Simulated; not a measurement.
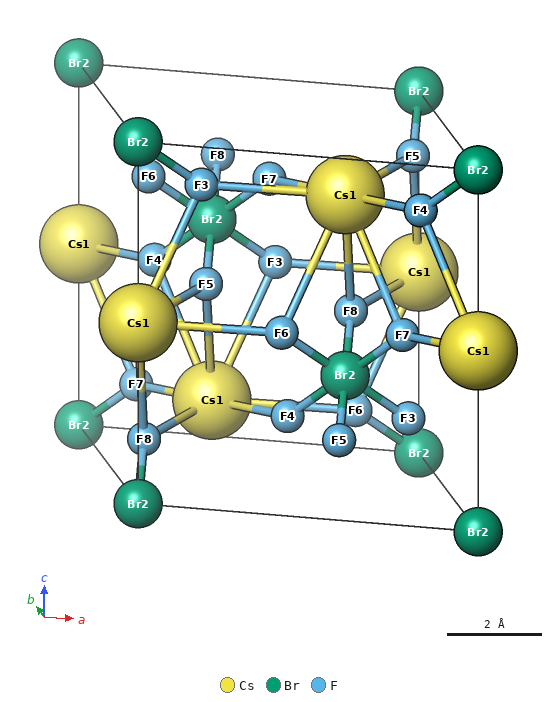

**Figure 1.** The input geometry (ball-and-stick view of the cell 3 times as large as that of the calculation, set on its symmetry axes, seen at an oblique angle; atoms are numbered from 1 in the order of the input). An atom can appear more than once, as a periodic image.

**Geometry relaxation, with input and output: CsBrF6 (part 1 of 3)**

System: CsBrF6 (R-3, 8 atoms in the cell).
Method: DFT LDA, scalar-relativistic, plane waves, PAW, no spin polarisation.

The structure derives from an entry of the Crystallography Open Database. Figures and captions count atoms from 1; the log counts them from 0 in places.

The program's output
```
Engine: dft, x86_64-unknown-linux-gnu
Pseudopotentials: kind: paw
Pseudopotential: Cs, paw, valence charge 9, recommended cutoff 420 eV (normal), Cs.paw
Pseudopotential: Br, paw, valence charge 7, recommended cutoff 420 eV (normal), Br.paw
Pseudopotential: F, paw, valence charge 7, recommended cutoff 420 eV (normal), F.paw
Functional definition: SPW92
  exchange = slater_x
  correlation = pw_c
Crystal: 8 atoms, lattice volume = 139.825 Å³
Basis set: ecut = 420 eV, 2757 PW (Γ)
Bands: 37, of which v1, the nominal top of the filled ones, is band 29 counted from 1 (28 counted from 0)
Symmetry: 6 space group operations
Space group: R-3 (ITA 148), of the structure as read, at distance tolerance 5.2e-5 Å
k-points: 40 of 216
Non-local potential: Cs, projectors of the file, l = 0: 3, l = 1: 2, l = 2: 2, l = 3: 2
Non-local potential: Br, projectors of the file, l = 0: 2, l = 1: 2, l = 2: 2
Non-local potential: F, projectors of the file, l = 0: 2, l = 1: 2, l = 2: 1
PAW form: soft (Blöchl's): semilocal exchange-correlation on the pseudo side does not see the compensation charge
PAW frozen core: Cs, regenerated for the run's functional, and the local potential with it (the file was generated under x = pbe(κ = 0.804, μ = 0.2195149727645171), c = pbe(β = 0.06672455060314922))
PAW frozen core: Br, regenerated for the run's functional, and the local potential with it (the file was generated under x = pbe(κ = 0.804, μ = 0.2195149727645171), c = pbe(β = 0.06672455060314922))
PAW frozen core: F, regenerated for the run's functional, and the local potential with it (the file was generated under x = pbe(κ = 0.804, μ = 0.2195149727645171), c = pbe(β = 0.06672455060314922))
PAW one-centre angular grid: Cs, 194 points (default); XC on 64 Gauss nodes
PAW one-centre angular grid: Br, 110 points (default); XC on 64 Gauss nodes
PAW one-centre angular grid: F, 110 points (default); XC on 64 Gauss nodes
Initial density: superposition of atomic densities (neutral atoms: chi_scale 0, normalization atom), corrected by the library's trained network
Initial wavefunctions: pseudopotential atomic-orbital guess
Functional: x = slater, c = lda
SCF iter   1: F=—  HF=-12956.945571 eV  |F-HF|=—  |Δ(HF+E_count)|=         —  Δρ=1.40e-2  dr2=1.96e-1  ethr=1.77e-3  ⟨swp⟩=8.6  Hψ=8046  notcnv=0  defer=4
preconditioner: auto → Resta (q_TF=auto, 2.356 Å⁻¹)  ε∞=3.4  [insulator: Δε(μ)=4.119 eV  Ē_g=15.487 eV  σ=0.020 eV  W_gap=1.00  n_scr=24 (ndim 8)  ℏωp=23.9 eV  f_vac=0.159  D(μ)=0.00/eV (n_scr^D=0)  ε∞_Penn≈3.4]
SCF iter   2: F=—  HF=-12956.892983 eV  |F-HF|=—  |Δ(HF+E_count)|=   5.26e-2  Δρ=4.30e-3  dr2=1.43e-2  ethr=3.38e-4  ⟨swp⟩=2.2  Hψ=2759  notcnv=0  defer=110
SCF iter   3: F=—  HF=-12956.889681 eV  |F-HF|=—  |Δ(HF+E_count)|=   3.30e-3  Δρ=1.70e-3  dr2=3.57e-3  ethr=2.47e-5  ⟨swp⟩=2.0  Hψ=2281  notcnv=0  defer=110
SCF iter   4: F=—  HF=-12956.888760 eV  |F-HF|=—  |Δ(HF+E_count)|=   9.21e-4  Δρ=3.79e-4  dr2=2.41e-4  ethr=6.15e-6  ⟨swp⟩=2.4  Hψ=2273  notcnv=0  defer=110
SCF iter   5: F=—  HF=-12956.888725 eV  |F-HF|=—  |Δ(HF+E_count)|=   3.45e-5  Δρ=4.79e-5  dr2=5.34e-6  ethr=4.15e-7  ⟨swp⟩=2.7  Hψ=2360  notcnv=0  defer=110
SCF iter   6: F=—  HF=-12956.888725 eV  |F-HF|=—  |Δ(HF+E_count)|=   2.13e-7  Δρ=8.84e-6  dr2=1.77e-7  ethr=9.20e-9  ⟨swp⟩=2.4  Hψ=2397  notcnv=0  defer=110
SCF iter   7: F=-12956.888725 eV  HF=-12956.888725 eV  |F-HF|=2.46e-10  |Δ(HF+E_count)|=   3.38e-8  Δρ=2.35e-6  dr2=8.45e-9  ethr=1.72e-10  ⟨swp⟩=15.0  Hψ=11741  notcnv=0
SCF 1 converged in 7 iterations: F = -12956.888725 eV  dr2 = 8.45e-9
  greatest PAW one-centre occupation: 0.967 electrons in one spin orbital (limit 2), on the Br atom at site 1 (counted from 0), in its partial waves of l = 0
relax step   1: F+E_penalty+E_count = -12956.88872508 eV  Δ(F+E_penalty+E_count) = +0.000e0 eV  max|allowed force component| = 3.004e-1 eV/Å  Δτ_max = 0.0000 Å  P = +0.142 GPa  Ω = 139.825 Å³  (7 SCF iters, dr2 threshold 1.00e-7 eV, accepted)
Crystal: 8 atoms, lattice volume = 127.718 Å³
Basis set: ecut = 420 eV, 2499 PW (Γ)
Initial density: handed on by an earlier stage of this run
Initial wavefunctions: those handed on with the density
iter 1 solved again at ethr=2.75e-4 eV; its pass at ethr=3.10e-3 eV (dr2=1.59e-1 eV) is discarded
SCF iter   1: F=—  HF=-12957.047695 eV  |F-HF|=—  |Δ(HF+E_count)|=         —  Δρ=1.84e-2  dr2=1.57e-1  ethr=2.75e-4  ⟨swp⟩=2.2  Hψ=8381  notcnv=0
preconditioner: auto → Resta (q_TF=auto, 2.392 Å⁻¹)  ε∞=3.5  [insulator: Δε(μ)=4.134 eV  Ē_g=15.797 eV  σ=0.020 eV  W_gap=1.00  n_scr=24 (ndim 8)  ℏωp=25.0 eV  f_vac=0.087  D(μ)=0.00/eV (n_scr^D=0)  ε∞_Penn≈3.5]
SCF iter   2: F=—  HF=-12957.009508 eV  |F-HF|=—  |Δ(HF+E_count)|=   3.82e-2  Δρ=9.02e-3  dr2=4.22e-2  ethr=2.71e-4  ⟨swp⟩=2.3  Hψ=1903  notcnv=0  defer=1
SCF iter   3: F=—  HF=-12956.997736 eV  |F-HF|=—  |Δ(HF+E_count)|=   1.18e-2  Δρ=1.65e-3  dr2=2.61e-3  ethr=7.28e-5  ⟨swp⟩=3.0  Hψ=2698  notcnv=0  defer=99
SCF iter   4: F=—  HF=-12956.997232 eV  |F-HF|=—  |Δ(HF+E_count)|=   5.04e-4  Δρ=1.29e-3  dr2=1.52e-3  ethr=4.50e-6  ⟨swp⟩=2.0  Hψ=2727  notcnv=0  defer=99
SCF iter   5: F=—  HF=-12956.996791 eV  |F-HF|=—  |Δ(HF+E_count)|=   4.41e-4  Δρ=2.25e-4  dr2=6.49e-5  ethr=2.61e-6  ⟨swp⟩=2.0  Hψ=2307  notcnv=0  defer=99
SCF iter   6: F=—  HF=-12956.996781 eV  |F-HF|=—  |Δ(HF+E_count)|=   1.04e-5  Δρ=7.46e-5  dr2=6.19e-6  ethr=1.12e-7  ⟨swp⟩=2.1  Hψ=2209  notcnv=0  defer=99
SCF iter   7: F=-12956.996779 eV  HF=-12956.996779 eV  |F-HF|=6.50e-8  |Δ(HF+E_count)|=   1.28e-6  Δρ=1.30e-5  dr2=2.26e-7  ethr=1.38e-9  ⟨swp⟩=14.0  Hψ=13089  notcnv=0
SCF 2 converged in 7 iterations: F = -12956.996779 eV  dr2 = 2.26e-7
relax step   2: F+E_penalty+E_count = -12956.99677919 eV  Δ(F+E_penalty+E_count) = -1.081e-1 eV  max|allowed force component| = 1.053e-1 eV/Å  Δτ_max = 0.0648 Å  P = +1.395 GPa  Ω = 127.718 Å³  energy of the carried Pulay correction = +5.970e-2 eV  (7 SCF iters, dr2 threshold 8.00e-7 eV, accepted)
Crystal: 8 atoms, lattice volume = 131.282 Å³
Basis set: ecut = 420 eV, 2583 PW (Γ)
iter 1 solved again at ethr=2.58e-5 eV; its pass at ethr=3.10e-3 eV (dr2=1.49e-2 eV) is discarded
SCF iter   1: F=—  HF=-12956.994662 eV  |F-HF|=—  |Δ(HF+E_count)|=         —  Δρ=4.40e-3  dr2=1.45e-2  ethr=2.58e-5  ⟨swp⟩=2.7  Hψ=8384  notcnv=0
preconditioner: auto → Resta (q_TF=auto, 2.381 Å⁻¹)  ε∞=3.4  [insulator: Δε(μ)=4.030 eV  Ē_g=15.774 eV  σ=0.020 eV  W_gap=1.00  n_scr=24 (ndim 8)  ℏωp=24.7 eV  f_vac=0.102  D(μ)=0.00/eV (n_scr^D=0)  ε∞_Penn≈3.4]
SCF iter   2: F=—  HF=-12956.990946 eV  |F-HF|=—  |Δ(HF+E_count)|=   3.72e-3  Δρ=2.10e-3  dr2=3.60e-3  ethr=2.51e-5  ⟨swp⟩=2.0  Hψ=1800  notcnv=0
SCF iter   3: F=—  HF=-12956.989932 eV  |F-HF|=—  |Δ(HF+E_count)|=   1.01e-3  Δρ=7.29e-4  dr2=5.10e-4  ethr=6.21e-6  ⟨swp⟩=2.4  Hψ=2509  notcnv=0
SCF iter   4: F=—  HF=-12956.989789 eV  |F-HF|=—  |Δ(HF+E_count)|=   1.43e-4  Δρ=2.30e-4  dr2=9.31e-5  ethr=8.79e-7  ⟨swp⟩=2.5  Hψ=2447  notcnv=0
SCF iter   5: F=—  HF=-12956.989759 eV  |F-HF|=—  |Δ(HF+E_count)|=   2.97e-5  Δρ=5.51e-5  dr2=7.11e-6  ethr=1.61e-7  ⟨swp⟩=2.2  Hψ=2245  notcnv=0
SCF iter   6: F=-12956.989757 eV  HF=-12956.989757 eV  |F-HF|=2.64e-8  |Δ(HF+E_count)|=   1.90e-6  Δρ=1.42e-5  dr2=3.12e-7  ethr=1.38e-9  ⟨swp⟩=10.7  Hψ=12893  notcnv=0
SCF 3 converged in 6 iterations: F = -12956.989757 eV  dr2 = 3.12e-7
relax step   3: F+E_penalty+E_count = -12956.98975739 eV  Δ(F+E_penalty+E_count) = +7.022e-3 eV  max|allowed force component| = 6.011e-2 eV/Å  Δτ_max = 0.0155 Å  P = +0.329 GPa  Ω = 131.282 Å³  energy of the carried Pulay correction = +4.157e-2 eV  (6 SCF iters, dr2 threshold 8.00e-7 eV, accepted)
Crystal: 8 atoms, lattice volume = 131.246 Å³
iter 1 solved again at ethr=6.00e-7 eV; its pass at ethr=3.10e-3 eV (dr2=3.48e-4 eV) is discarded
SCF iter   1: F=—  HF=-12956.990924 eV  |F-HF|=—  |Δ(HF+E_count)|=         —  Δρ=1.28e-3  dr2=3.43e-4  ethr=6.00e-7  ⟨swp⟩=2.9  Hψ=6857  notcnv=0
preconditioner: auto → Resta (q_TF=auto, 2.381 Å⁻¹)  ε∞=3.5  [insulator: Δε(μ)=4.042 eV  Ē_g=15.732 eV  σ=0.020 eV  W_gap=1.00  n_scr=24 (ndim 8)  ℏωp=24.7 eV  f_vac=0.101  D(μ)=0.00/eV (n_scr^D=0)  ε∞_Penn≈3.5]
SCF iter   2: F=—  HF=-12956.990864 eV  |F-HF|=—  |Δ(HF+E_count)|=   5.92e-5  Δρ=5.86e-4  dr2=5.66e-5  ethr=5.92e-7  ⟨swp⟩=2.0  Hψ=2080  notcnv=0
SCF iter   3: F=—  HF=-12956.990865 eV  |F-HF|=—  |Δ(HF+E_count)|=   1.16e-6  Δρ=1.93e-4  dr2=1.18e-5  ethr=9.76e-8  ⟨swp⟩=2.0  Hψ=2359  notcnv=0
SCF iter   4: F=—  HF=-12956.990865 eV  |F-HF|=—  |Δ(HF+E_count)|=   9.50e-7  Δρ=2.78e-5  dr2=3.80e-7  ethr=2.03e-8  ⟨swp⟩=2.0  Hψ=2101  notcnv=0
SCF iter   5: F=-12956.990864 eV  HF=-12956.990864 eV  |F-HF|=1.77e-9  |Δ(HF+E_count)|=   1.74e-8  Δρ=3.29e-6  dr2=1.50e-8  ethr=4.94e-10  ⟨swp⟩=9.3  Hψ=9948  notcnv=0
SCF 4 converged in 5 iterations: F = -12956.990864 eV  dr2 = 1.50e-8
relax step   4: F+E_penalty+E_count = -12956.99086449 eV  Δ(F+E_penalty+E_count) = -1.107e-3 eV  max|allowed force component| = 9.432e-3 eV/Å  Δτ_max = 0.0052 Å  P = +0.038 GPa  Ω = 131.246 Å³  energy of the carried Pulay correction = +4.176e-2 eV  (5 SCF iters, dr2 threshold 2.87e-7 eV, accepted)
Crystal: 8 atoms, lattice volume = 131.104 Å³
Basis set: ecut = 420 eV, 2571 PW (Γ)
iter 1 solved again at ethr=6.11e-7 eV; its pass at ethr=3.10e-3 eV (dr2=3.54e-4 eV) is discarded
SCF iter   1: F=—  HF=-12956.991744 eV  |F-HF|=—  |Δ(HF+E_count)|=         —  Δρ=1.35e-3  dr2=3.65e-4  ethr=6.11e-7  ⟨swp⟩=2.0  Hψ=6983  notcnv=0
preconditioner: auto → Resta (q_TF=auto, 2.382 Å⁻¹)  ε∞=3.5  [insulator: Δε(μ)=4.043 eV  Ē_g=15.732 eV  σ=0.020 eV  W_gap=1.00  n_scr=24 (ndim 8)  ℏωp=24.7 eV  f_vac=0.099  D(μ)=0.00/eV (n_scr^D=0)  ε∞_Penn≈3.5]
SCF iter   2: F=—  HF=-12956.991692 eV  |F-HF|=—  |Δ(HF+E_count)|=   5.17e-5  Δρ=6.42e-4  dr2=7.94e-5  ethr=6.11e-7  ⟨swp⟩=2.0  Hψ=2499  notcnv=0
SCF iter   3: F=—  HF=-12956.991691 eV  |F-HF|=—  |Δ(HF+E_count)|=   8.44e-7  Δρ=6.02e-5  dr2=2.04e-6  ethr=1.37e-7  ⟨swp⟩=2.1  Hψ=2644  notcnv=0
SCF iter   4: F=—  HF=-12956.991692 eV  |F-HF|=—  |Δ(HF+E_count)|=   1.19e-6  Δρ=3.65e-5  dr2=1.16e-6  ethr=3.51e-9  ⟨swp⟩=2.1  Hψ=2527  notcnv=0
SCF iter   5: F=—  HF=-12956.991692 eV  |F-HF|=—  |Δ(HF+E_count)|=   2.85e-7  Δρ=5.77e-6  dr2=3.27e-8  ethr=2.00e-9  ⟨swp⟩=2.0  Hψ=2202  notcnv=0
SCF iter   6: F=-12956.991692 eV  HF=-12956.991692 eV  |F-HF|=2.07e-10  |Δ(HF+E_count)|=   3.50e-9  Δρ=8.50e-7  dr2=1.13e-9  ethr=9.59e-12  ⟨swp⟩=8.0  Hψ=9367  notcnv=0
SCF 5 converged in 6 iterations: F = -12956.991692 eV  dr2 = 1.13e-9
relax step   5: F+E_penalty+E_count = -12956.99169191 eV  Δ(F+E_penalty+E_count) = -8.274e-4 eV  max|allowed force component| = 3.031e-3 eV/Å  Δτ_max = 0.0073 Å  P = +0.008 GPa  Ω = 131.104 Å³  energy of the carried Pulay correction = +4.247e-2 eV  (6 SCF iters, dr2 threshold 5.56e-9 eV, accepted)
Crystal: 8 atoms, lattice volume = 130.984 Å³
iter 1 solved again at ethr=3.98e-7 eV; its pass at ethr=3.10e-3 eV (dr2=2.31e-4 eV) is discarded
SCF iter   1: F=—  HF=-12956.992356 eV  |F-HF|=—  |Δ(HF+E_count)|=         —  Δρ=1.08e-3  dr2=2.37e-4  ethr=3.98e-7  ⟨swp⟩=2.0  Hψ=6967  notcnv=0
preconditioner: auto → Resta (q_TF=auto, 2.382 Å⁻¹)  ε∞=3.5  [insulator: Δε(μ)=4.042 eV  Ē_g=15.732 eV  σ=0.020 eV  W_gap=1.00  n_scr=24 (ndim 8)  ℏωp=24.7 eV  f_vac=0.098  D(μ)=0.00/eV (n_scr^D=0)  ε∞_Penn≈3.5]
SCF iter   2: F=—  HF=-12956.992321 eV  |F-HF|=—  |Δ(HF+E_count)|=   3.50e-5  Δρ=5.16e-4  dr2=5.16e-5  ethr=3.98e-7  ⟨swp⟩=2.0  Hψ=2490  notcnv=0
SCF iter   3: F=—  HF=-12956.992319 eV  |F-HF|=—  |Δ(HF+E_count)|=   1.87e-6  Δρ=4.16e-5  dr2=8.42e-7  ethr=8.90e-8  ⟨swp⟩=2.1  Hψ=2643  notcnv=0
SCF iter   4: F=—  HF=-12956.992322 eV  |F-HF|=—  |Δ(HF+E_count)|=   2.58e-6  Δρ=2.08e-5  dr2=3.64e-7  ethr=1.45e-9  ⟨swp⟩=2.0  Hψ=2337  notcnv=0
SCF iter   5: F=—  HF=-12956.992322 eV  |F-HF|=—  |Δ(HF+E_count)|=   8.98e-8  Δρ=4.54e-6  dr2=2.20e-8  ethr=6.27e-10  ⟨swp⟩=2.6  Hψ=2412  notcnv=0
SCF iter   6: F=—  HF=-12956.992322 eV  |F-HF|=—  |Δ(HF+E_count)|=  3.20e-10  Δρ=7.76e-7  dr2=1.13e-9  ethr=3.79e-11  ⟨swp⟩=2.6  Hψ=2402  notcnv=0
SCF iter   7: F=-12956.992322 eV  HF=-12956.992322 eV  |F-HF|=1.82e-12  |Δ(HF+E_count)|=  1.00e-10  Δρ=1.58e-7  dr2=3.90e-11  ethr=1.00e-12  ⟨swp⟩=5.8  Hψ=8810  notcnv=0
SCF 6 converged in 7 iterations: F = -12956.992322 eV  dr2 = 3.90e-11
relax step   6: F+E_penalty+E_count = -12956.99232156 eV  Δ(F+E_penalty+E_count) = -6.296e-4 eV  max|allowed force component| = 6.391e-4 eV/Å  Δτ_max = 0.0059 Å  P = -0.003 GPa  Ω = 130.984 Å³  energy of the carried Pulay correction = +4.307e-2 eV  (7 SCF iters, accepted)
Initial wavefunctions: pseudopotential atomic-orbital guess (no wavefunctions were taken with the density)
iter 1 solved again at ethr=3.13e-7 eV; its pass at ethr=3.10e-3 eV (dr2=1.82e-4 eV) is discarded
SCF iter   1: F=—  HF=-12956.962200 eV  |F-HF|=—  |Δ(HF+E_count)|=         —  Δρ=6.65e-4  dr2=8.22e-5  ethr=3.13e-7  ⟨swp⟩=4.1  Hψ=12475  notcnv=0
preconditioner: auto → Resta (q_TF=auto, 2.382 Å⁻¹)  ε∞=3.5  [insulator: Δε(μ)=4.041 eV  Ē_g=15.733 eV  σ=0.020 eV  W_gap=1.00  n_scr=24 (ndim 8)  ℏωp=24.7 eV  f_vac=0.097  D(μ)=0.00/eV (n_scr^D=0)  ε∞_Penn≈3.5]
SCF iter   2: F=—  HF=-12956.962177 eV  |F-HF|=—  |Δ(HF+E_count)|=   2.22e-5  Δρ=2.84e-4  dr2=2.24e-5  ethr=1.42e-7  ⟨swp⟩=2.0  Hψ=2597  notcnv=0
SCF iter   3: F=—  HF=-12956.962177 eV  |F-HF|=—  |Δ(HF+E_count)|=   8.78e-7  Δρ=1.23e-4  dr2=2.60e-6  ethr=3.86e-8  ⟨swp⟩=2.0  Hψ=2279  notcnv=0
SCF iter   4: F=—  HF=-12956.962177 eV  |F-HF|=—  |Δ(HF+E_count)|=   4.86e-7  Δρ=7.41e-6  dr2=2.75e-8  ethr=4.48e-9  ⟨swp⟩=2.6  Hψ=2405  notcnv=0
SCF iter   5: F=—  HF=-12956.962177 eV  |F-HF|=—  |Δ(HF+E_count)|=   3.30e-9  Δρ=1.19e-6  dr2=1.18e-9  ethr=4.75e-11  ⟨swp⟩=2.0  Hψ=2339  notcnv=0
SCF iter   6: F=-12956.962177 eV  HF=-12956.962177 eV  |F-HF|=1.46e-11  |Δ(HF+E_count)|=  9.46e-11  Δρ=2.00e-7  dr2=4.55e-11  ethr=1.00e-12  ⟨swp⟩=7.3  Hψ=8335  notcnv=0
SCF 7 converged in 6 iterations: F = -12956.962177 eV  dr2 = 4.55e-11
relax step   7: F+E_penalty+E_count = -12956.96217709 eV  Δ(F+E_penalty+E_count) = +3.014e-2 eV  max|allowed force component| = 1.324e-3 eV/Å  Δτ_max = 0.0000 Å  P = -0.449 GPa  Ω = 130.984 Å³  stress off target by 4.75e-1 GPa  SCF on the basis re-selected at this cell (its energy is not comparable with the rows above)  (6 SCF iters)
basis re-selected at this cell: Δ(F+E_penalty+E_count) = +3.014e-2 eV, ΔP = -0.446 GPa vs the last step (what re-selecting the basis moved, of the pressure what is left beyond the Pulay correction that the steps carried, after the strain that the cell walked since its last selection, with what the two solves' SCF thresholds leave and, on support functions, any second-order correction that the steps lacked; it is no measure of the basis error at this ecutwfc). This SCF's stress stands 4.75e-1 GPa from its target on what of the cell is left free (relax.cell.stress_tol is 5.00e-2 GPa) and its largest allowed force component is 1.32e-3 eV/Å (relax.f_tol is 5.00e-3 eV/Å): not within both, so this SCF does not close the relaxation
Crystal: 8 atoms, lattice volume = 128.500 Å³
Basis set: ecut = 420 eV, 2511 PW (Γ)
iter 1 solved again at ethr=1.88e-5 eV; its pass at ethr=3.10e-3 eV (dr2=1.09e-2 eV) is discarded
```

A run of the LDA cell relaxation behind this (8 atoms in its input) needed 56 s of wall time on 2 threads of virtual AMD Turin (Zen 5), with a peak memory of 0.55 GiB. Launch command: `dft run input.yaml --threads 2 --pin off --max-ram 5120MiB --backend cpu --events-out ev --progress --plain --runs-dir out`. The host was shared with other jobs. The program was a development build.
